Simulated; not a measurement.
# Simulated emission lines of InSe monolayer stretched by 3 %

InSe monolayer stretched by 3 %; a = 4.120 Å in the plane. Calculated with the PBEsol functional (a plane-wave cutoff of 420 eV and 6 × 6 × 1 k-points). Each emission line was made from the density of states around the emitting atom, broadened by 0.2 eV (Gaussian, full width), by the core hole's lifetime and by 0.03 eV more for each eV of depth, for the lifetime of the hole that is left in the band, without transition matrix elements; energies count from the valence-band top, not from the core level.

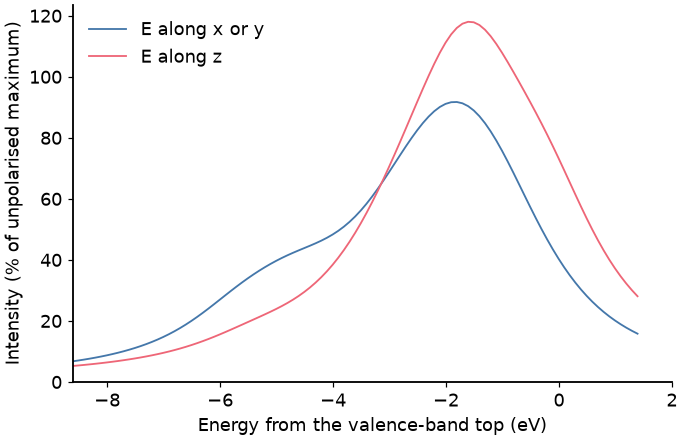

Peaks of over 60 % of a curve's maximum lie at −1.8 eV with E along x or y; −1.6 eV with E along z. The Se K-beta valence line shows p states of Se, and light polarised along an axis picks the p orbitals that point along it. The difference between the curves is the anisotropy of these orbitals in the crystal.

The run has no spin–orbit coupling, which matters for Se and In.

Run time: 27 s on 4 threads of Intel Xeon at 2.50GHz (Skylake/Cascade Lake), shared host (SCF, states at listed k-points and DOS, PBEsol, InSe, 4 atoms, k-mesh 6×6×1, cutoff 420 eV).
